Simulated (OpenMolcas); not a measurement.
# GeH3O2F (SMILES [OH][GeH]([OH])[F]), step by step, part 3 of 3

OpenMolcas 26.06. The steps go on from the part before.

**6. An energy scan at MC-PDFT[tPBE](2,2)/ANO-R1 (sfX2C, RICD fitting) (run 5)**

Input file step5.inp:

```
* FGeH3O2 MC-PDFT
>>> COPY $CurrDir/step2.RasOrb $Project.RasOrb
>>> ForEach K in (1, 2, 3, 4, 5, 6, 7, 8, 9)
&GATEWAY
Coord=$CurrDir/point$K.xyz
Basis=ANO-R1
Group=NoSym
RICD
&SEWARD
&RASSCF
FileOrb=$Project.RasOrb
Spin=1
Nactel=2 0 0
Inactive=29
Ras2=2
OrbListing=Nothing
OrbAppear=Compact
&MCPDFT
KSDFT=T:PBE
>>> EndDo
```

On the command line:

```sh
$ export MOLCAS_MEM=1860
$ pymolcas step5.inp > step5.log
```

What it wrote:

```text
--- Start Module: gateway ---

                                              &GATEWAY

                       available to each process: 1.9 GB of memory, 1 thread

++    Symmetry information:
      ---------------------

                    Character Table for C1

                             E
                    a        1  x, y, xy, Rz, z, xz, Ry, yz, Rx, I
--

++    Basis set information:
      ----------------------

      Basis set label: O.ANO-R...3S2P1D.

      Electronic valence basis set:
      ------------------
      Associated Effective Charge   8.000000 au
      Associated Actual Charge      8.000000 au
      Nuclear Model: Finite nucleus - Gaussian distribution
        Gaussian exponent, Xi/bohr**(-2):  5.86314E+08

      Shell  nPrim  nBasis  Cartesian Spherical Contaminant
         s      13       3        X
         p       8       2        X
         d       4       1                 X

      Basis set label: GE.ANO-R...5S4P3D1F.

      Electronic valence basis set:
      ------------------
      Associated Effective Charge  32.000000 au
      Associated Actual Charge     32.000000 au
      Nuclear Model: Finite nucleus - Gaussian distribution
        Gaussian exponent, Xi/bohr**(-2):  2.52356E+08

      Shell  nPrim  nBasis  Cartesian Spherical Contaminant
         s      20       5        X
         p      15       4        X
         d       9       3                 X
         f       6       1                 X

      Basis set label: O.ANO-R...3S2P1D.

      Electronic valence basis set:
      ------------------
      Associated Effective Charge   8.000000 au
      Associated Actual Charge      8.000000 au
      Nuclear Model: Finite nucleus - Gaussian distribution
        Gaussian exponent, Xi/bohr**(-2):  5.86314E+08

      Shell  nPrim  nBasis  Cartesian Spherical Contaminant
         s      13       3        X
         p       8       2        X
         d       4       1                 X

      Basis set label: F.ANO-R...3S2P1D.

      Electronic valence basis set:
      ------------------
      Associated Effective Charge   9.000000 au
      Associated Actual Charge      9.000000 au
      Nuclear Model: Finite nucleus - Gaussian distribution
        Gaussian exponent, Xi/bohr**(-2):  5.35469E+08

      Shell  nPrim  nBasis  Cartesian Spherical Contaminant
         s      13       3        X
         p       8       2        X
         d       4       1                 X

      Basis set label: H.ANO-R...2S1P.

      Electronic valence basis set:
      ------------------
      Associated Effective Charge   1.000000 au
      Associated Actual Charge      1.000000 au
      Nuclear Model: Finite nucleus - Gaussian distribution
        Gaussian exponent, Xi/bohr**(-2):  2.12482E+09

      Shell  nPrim  nBasis  Cartesian Spherical Contaminant
         s       7       2        X
         p       4       1        X
--

++    Molecular structure info:
      -------------------------

                    ************************************************
                    **** Cartesian Coordinates / bohr, angstrom ****
                    ************************************************

     Center  Label                x              y              z                     x              y              z
        1      O1              -0.709328       2.252026      -1.355586             -0.375360       1.191721      -0.717345
        2      GE2             -0.245589       0.046527       1.085374             -0.129960       0.024621       0.574355
        3      O3               2.826539      -1.142489       0.849536              1.495740      -0.604579       0.449555
        4      F4              -2.424065      -2.330182       0.482173             -1.282760      -1.233079       0.255155
        5      H5              -2.327500       2.065888      -2.157963             -1.231660       1.093221      -1.141945
        6      H6              -0.626255       0.918029       3.491269             -0.331400       0.485800       1.847500
        7      H7               3.367379      -1.355461      -0.871438              1.781940      -0.717279      -0.461145

                    ***************************************
                    *    InterNuclear Distances / bohr    *
                    ***************************************

               1 O1            2 GE2           3 O3            4 F4            5 H5            6 H6
    1 O1       0.000000
    2 GE2      3.322283        0.000000
    3 O3       5.374723        3.302627        0.000000
    4 F4       5.226309        3.279993        5.395777        0.000000
    5 H5       1.815748        4.351024        6.775164        5.128847        0.000000
    6 H6       5.027768        2.587036        4.811058        4.778875        6.010461        0.000000
    7 H7       5.465153        4.341453        1.816484        6.026870        6.767010        6.336488

               7 H7
    7 H7       0.000000

                    *******************************************
                    *    InterNuclear Distances / angstrom    *
                    *******************************************

[... 153 lines left out ...]
      Convergence after 10 iterations
[... 12 lines left out ...]
      conf/sym  11     Coeff  Weight
[... 14 lines left out ...]
      RASSCF energy for state  1                  -2348.43339703
[... 42 lines left out ...]
      Dipole Moment (debye):
[... 120 lines left out ...]
      Wave function energy weight                0.00
[... 271 lines left out ...]
      Nuclear repulsion energy =  327.32476025
[... 90 lines left out ...]
      printout of CI-coefficients larger than  0.05 for root  1
[... 9 lines left out ...]
      *                                                    Final results                                                     *
[... 19 lines left out ...]
::    RASSCF root number  1 Total energy:  -2348.44318836
[... 94 lines left out ...]
      Spin density orbitals for root   1 are written to the SPDORB.1 file
[... 117 lines left out ...]
      Total MCPDFT energy for state   1                                 -2350.71259661
[... 289 lines left out ...]
      Convergence after  9 iterations
[... 12 lines left out ...]
      conf/sym  11     Coeff  Weight
[... 14 lines left out ...]
      RASSCF energy for state  1                  -2348.43684814
[... 42 lines left out ...]
      Dipole Moment (debye):
[... 118 lines left out ...]
      Wave function energy weight                0.00
[... 271 lines left out ...]
      Nuclear repulsion energy =  324.56675462
[... 90 lines left out ...]
      printout of CI-coefficients larger than  0.05 for root  1
[... 9 lines left out ...]
      *                                                    Final results                                                     *
[... 19 lines left out ...]
::    RASSCF root number  1 Total energy:  -2348.41431485
[... 92 lines left out ...]
      Spin density orbitals for root   1 are written to the SPDORB.1 file
[... 117 lines left out ...]
      Total MCPDFT energy for state   1                                 -2350.68379657
[... 289 lines left out ...]
      Convergence after  8 iterations
[... 12 lines left out ...]
      conf/sym  11     Coeff  Weight
[... 14 lines left out ...]
      RASSCF energy for state  1                  -2348.37929387
[... 42 lines left out ...]
      Dipole Moment (debye):
[... 118 lines left out ...]
      Wave function energy weight                0.00
[... 271 lines left out ...]
      Nuclear repulsion energy =  321.44284307
[... 90 lines left out ...]
      printout of CI-coefficients larger than  0.05 for root  1
[... 9 lines left out ...]
      *                                                    Final results                                                     *
[... 19 lines left out ...]
::    RASSCF root number  1 Total energy:  -2348.34389365
[... 92 lines left out ...]
      Spin density orbitals for root   1 are written to the SPDORB.1 file
[... 117 lines left out ...]
      Total MCPDFT energy for state   1                                 -2350.61010789
[... 289 lines left out ...]
      Convergence after  8 iterations
[... 12 lines left out ...]
      conf/sym  11     Coeff  Weight
[... 14 lines left out ...]
      RASSCF energy for state  1                  -2348.32014947
[... 42 lines left out ...]
      Dipole Moment (debye):
[... 118 lines left out ...]
      Wave function energy weight                0.00
[... 271 lines left out ...]
      Nuclear repulsion energy =  318.70585006
[... 90 lines left out ...]
      printout of CI-coefficients larger than  0.05 for root  1
[... 9 lines left out ...]
      *                                                    Final results                                                     *
[... 19 lines left out ...]
::    RASSCF root number  1 Total energy:  -2348.30932503
[... 92 lines left out ...]
      Spin density orbitals for root   1 are written to the SPDORB.1 file
[... 117 lines left out ...]
      Total MCPDFT energy for state   1                                 -2350.56971653
[... 291 lines left out ...]
      Convergence after  7 iterations
[... 12 lines left out ...]
      conf/sym  11     Coeff  Weight
[... 14 lines left out ...]
      RASSCF energy for state  1                  -2348.30649011
[... 42 lines left out ...]
      Dipole Moment (debye):
[... 35 lines left out ...]
      Atom A       Atom B       Bond Order
      -------------------------------------------------------------------------------------
      NBO located      0.999 non-bonded electrons on atom O1
      NBO located      1.001 non-bonded electrons on atom GE2
      NBO located      1.001 non-bonded electrons on atom GE2
      NBO located      0.998 non-bonded electrons on atom GE2
      NBO located      0.998 non-bonded electrons on atom GE2
      NBO located      0.998 non-bonded electrons on atom GE2
      NBO located      0.999 non-bonded electrons on atom GE2
      NBO located      0.999 non-bonded electrons on atom GE2
      NBO located      0.999 non-bonded electrons on atom GE2
      NBO located      0.998 non-bonded electrons on atom GE2
      NBO located      1.000 non-bonded electrons on atom GE2
      NBO located      1.000 non-bonded electrons on atom GE2
      NBO located      1.000 non-bonded electrons on atom GE2
      NBO located      1.000 non-bonded electrons on atom GE2
      NBO located      1.000 non-bonded electrons on atom GE2
      NBO located      0.999 non-bonded electrons on atom O3
      NBO located      1.000 non-bonded electrons on atom F4
      NBO located      1.019 non-bonded electrons on atom F4
      The remaining   13.619 electrons are to be considered as diffuse
--

--

      Average orbitals are written to the RASORB file
      Natural orbitals for root   1 are written to the RASORB.1 file
      Spin density orbitals for root   1 are written to the SPDORB.1 file

--- Stop Module: rasscf /rc=_RC_ALL_IS_WELL_ ---
--- Module rasscf spent 3 seconds ---

--- Start Module: mcpdft ---

                                              &MCPDFT

                       available to each process: 1.9 GB of memory, 1 thread

 ###############################################################################
 ###    WARNING: Deprecation warning: KSDF should be replaced                ###
 ###    with FUNC keyword                                                    ###
 ###############################################################################

++    Wave function specifications:
      -----------------------------

      Number of closed shell electrons          58
      Number of electrons in active shells       2
      Max number of holes in RAS1 space          0
      Max nr of electrons in RAS3 space          0
      Number of inactive orbitals               29
      Number of active orbitals                  2
      Number of secondary orbitals              65
      Spin quantum number                      0.0
      State symmetry                             1
      Number of CSFs                             3
      Number of RASSCF root(s) available         1
--

++    Orbital specifications:
      -----------------------

      Symmetry species                           1
                                                 a
      Frozen orbitals                            0
      Inactive orbitals                         29
      Active orbitals                            2
      RAS1 orbitals                              0
      RAS2 orbitals                              2
      RAS3 orbitals                              0
      Secondary orbitals                        65
      Deleted orbitals                           0
      Number of basis functions                 96
--

++    MCPDFT specifications:
      ----------------------

      Cholesky decomposition                     On
      Type of calculation                        MC-PDFT
      On-Top Functional                          T:PBE
      Exchange scaling factor                    1.00
      Correlation scaling factor                 1.00
      Wave function energy weight                0.00
--

      Numerical integration parameters
      --------------------------------
      Radial quadrature type:                         MHL
      Size of radial grid:                            75
      Lebedev angular grid:                           29
      Angular grid pruned with the crowding factor:  3.00E+00
                                 and fading factor:  6.00E+00
      Screening threshold for integral computation:   1.00E-11
      Radial quadrature accuracy:                     1.00E-25
      Maximum batch size:                             128
      AO values are stored on disk

++    DFT functional specifications:
      ------------------------------
      Using Libxc version: 6.2.2
      Please cite the following reference:
      S. Lehtola, C. Steigemann, M. J.T. Oliveira, and M. A.L. Marques.,  SoftwareX 7, 1–5 (2018) doi:10.1016/j.softx.2017.11.002

      * Perdew, Burke & Ernzerhof
        - J. P. Perdew, K. Burke, and M. Ernzerhof.,  Phys. Rev. Lett. 77, 3865 (1996) doi:10.1103/PhysRevLett.77.3865
        - J. P. Perdew, K. Burke, and M. Ernzerhof.,  Phys. Rev. Lett. 78, 1396 (1997) doi:10.1103/PhysRevLett.78.1396
      * Perdew, Burke & Ernzerhof
        - J. P. Perdew, K. Burke, and M. Ernzerhof.,  Phys. Rev. Lett. 77, 3865 (1996) doi:10.1103/PhysRevLett.77.3865
        - J. P. Perdew, K. Burke, and M. Ernzerhof.,  Phys. Rev. Lett. 78, 1396 (1997) doi:10.1103/PhysRevLett.78.1396
--
   File JOBOLD not found -- use JOBIPH.
      The MO-coefficients are taken from the file:
      JOBIPH
 Reference MC-SCF energies taken from JOBIPH

++    MC-PDFT RESULTS, STATE 0001
      ---------------------------

      MCSCF reference energy                                            -2348.30649011

      Integrated total density:                                                 60.000
      Integrated alpha density before functional transformation:                30.000
      Integrated  beta density before functional transformation:                30.000
      Integrated alpha density  after functional transformation:                30.987
      Integrated  beta density  after functional transformation:                29.013
      Integrated alpha tau     before functional transformation:                 0.000
      Integrated  beta tau     before functional transformation:                 0.000
      Integrated alpha tau      after functional transformation:                 0.000
      Integrated  beta tau      after functional transformation:                 0.000
      NOTE:
      Densities after transformation are intermediate quantities
      and should not be interpreted as real spin densities

      Exchange energy scaling factor                                          1.000000
      Correlation energy scaling factor                                       1.000000

      Integrated alpha exchange energy                                      -53.527833
      Integrated beta  exchange energy                                      -52.749580
      Integrated  correlation   energy                                       -2.474412

      Nuclear Repulsion energy                                            317.29185207
      CASSCF contribution energy                                        -2241.81541372
      On-top energy                                                      -108.75182475

      Total MCPDFT energy for state   1                                 -2350.56723847
--

::    MCPDFT root number  1 Total energy:  -2350.56723847

--- Stop Module: mcpdft /rc=_RC_ALL_IS_WELL_ ---
--- Module mcpdft spent 1 second ---

>>> END FOREACH

.##################.
.# Happy landing! #.
.##################.

    Timing: Wall=112.54 User=103.83 System=8.58
```

It took 1.9 min on 1 thread of Arm Neoverse V1, shared host; peak memory 0.16 GiB.

The scan, from its lowest point:

| H6–Ge2 (Å) | energy (kJ/mol) |
| --- | --- |
| 1.369 | 24.2 |
| 1.522 | 0.0 |
| 1.674 | 16.7 |
| 1.902 | 75.6 |
| 2.206 | 169.2 |
| 2.587 | 269.1 |
| 3.043 | 341.6 |
| 3.652 | 375.1 |
| 4.565 | 381.6 |

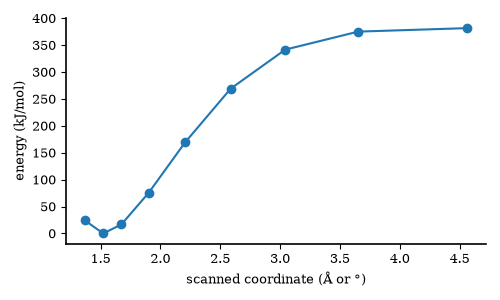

Energy along the scan.

**7. Summary of results**

This closing draws on all 3 parts.

| quantity | value |
| --- | --- |
| run 1, HF/ANO-R0: total energy | -2347.55842 Eh |
| run 1, HF/ANO-R0: dipole moment | 2.32 D |
| run 1, HF/ANO-R0: HOMO energy | -11.78 eV |
| run 1, HF/ANO-R0: LUMO energy | 4.17 eV |
| run 1, HF/ANO-R0: HOMO–LUMO gap | 15.94 eV |
| run 2, CASSCF(2,2)/ANO-R1: total energy | -2348.44319 Eh |
| run 2, CASSCF(2,2)/ANO-R1: dipole moment (CASSCF density) | 1.21 D |
| run 3, CASPT2(2,2)/ANO-R1: lowest energy of the scan | -2349.48186 Eh |
| run 4, SC-NEVPT2(2,2)/ANO-R1: lowest energy of the scan | -2349.47411 Eh |
| run 5, MC-PDFT[tPBE](2,2)/ANO-R1: lowest energy of the scan | -2350.71260 Eh |
